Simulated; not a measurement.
# Single-point calculation, with input and output: C2H4InN

C2H4InN, SMILES C#[C][InH][NH2], computed with RKS r2SCAN/STO-3G.

Some settings of this run were made unusual or wrong on purpose. The geometry was changed on purpose from one at this level: PBE0-D4/def2-TZVP.

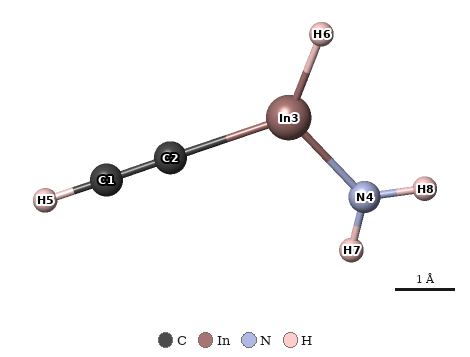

The input geometry (ball-and-stick view, seen at a tilt; atoms are numbered from 1 in the order of the input). Sticks mark near contacts.

**Input file**
```yaml
crystal:
  periodic: [false, false, false]
  atoms:
    - {symbol: C, position_ang: [1.397211, 1.589840, -1.549006]}
    - {symbol: C, position_ang: [0.877247, 1.065098, -0.661641]}
    - {symbol: In, position_ang: [-0.134427, 0.139809, 0.971851]}
    - {symbol: N, position_ang: [-1.048292, -1.526287, 0.432543]}
    - {symbol: H, position_ang: [1.946938, 2.048055, -2.390441]}
    - {symbol: H, position_ang: [-0.290356, 0.685489, 2.521979]}
    - {symbol: H, position_ang: [-1.051681, -1.929769, -0.483982]}
    - {symbol: H, position_ang: [-1.537989, -2.185052, 1.074053]}
basis:
  gaussian: {orbitals: STO-3G, final_grid: {core_spheres: 1, valence_spheres: 1, degree: 3}}
hamiltonian: {xc: {name: r2SCAN}}
```

Command:
```bash
dft run in.yaml --threads 2 --pin off --events-out ev --progress --plain --max-ram 4352MiB
```

**Output**
```
Functional definition: r2SCAN
  name "r2SCAN"
  cite "Furness, Kaplan, Ning, Perdew & Sun, J. Phys. Chem. Lett. 11, 8208 (2020) doi:10.1021/acs.jpclett.0c02405"
  cite "Furness, Kaplan, Ning, Perdew & Sun, J. Phys. Chem. Lett. 11, 9248 (2020) doi:10.1021/acs.jpclett.0c03077"
  parent r2scan
  parameter k0 = 0.174
  parameter k1 = 0.065
  parameter a1 = 4.9479
  exchange = r2scan_x(k0 = k0, k1 = k1, a1 = a1)
  correlation = r2scan_c
623 factors; integrals over basis functions are off by at most 4.2e-5 eV
mean field evaluation 1: about -158273.6069 eV, gradient 3.7e1 eV
mean field evaluation 2: about -158255.7709 eV, gradient 7.8e1 eV
mean field evaluation 4: about -158278.4090 eV, gradient 2.3e0 eV
mean field evaluation 8: about -158239.9624 eV, gradient 9.1e1 eV
mean field evaluation 16: about -158314.6868 eV, gradient 2.3e1 eV
mean field evaluation 32: about -158291.9066 eV, gradient 8.5e1 eV
mean field -158319.32985758 eV, -5818.1280595699 hartree, gradient 2.6e-5 eV, S^2 0.000000; 0 other end points of the search recorded, 0 dependent functions left out
reference -158319.32985899 eV, -5818.1280596218 hartree; 36, 36 occupied and 10, 10 virtual orbitals, 623 factors
Total energy: -158319.32985899 eV, -5818.1280596218 hartree
```

**What the run reported**

| quantity | value |
| --- | --- |
| outcome | converged |
| total energy | −158319.3299 eV |
| SCF solution under orbital rotations | stable |
| hardware | 2 threads of Arm Neoverse V1, 23 GiB of memory available, shared host |
| wall time | 1.4 s (CPU time 2.3 s) |
| peak memory | 0.37 GiB |

A setting was made wrong on purpose: grid. The program still converged; that alone doesn't make its numbers results for the intended system.
